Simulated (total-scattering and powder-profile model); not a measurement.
# Preferred orientation in the powder pattern of LiMnO₂

LiMnO₂ (space group Pmmn, No. 59), a = 2.808 Å, b = 4.574 Å and c = 5.752 Å. The lines were simulated for Cu Kα₁ and Kα₂ radiation, once for crystallites that point in all directions alike and once for a sample with a preferred orientation. Lines that stand closer than their width are drawn as one, and each pattern is scaled to its own strongest.

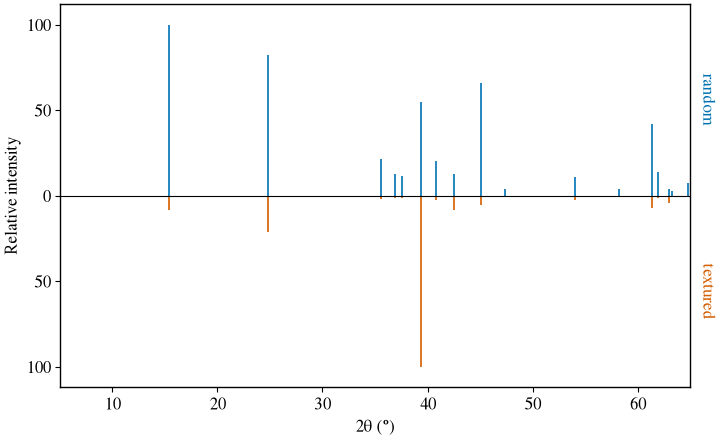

(001) at 15.4° changes most, from 100 % to 8 % of the strongest peak. The texture follows the March–Dollase function with parameter 0.5, under 1: crystallites lie mostly with (010) planes parallel to the sample's surface, as plates do, and reflections of planes near to them gain.
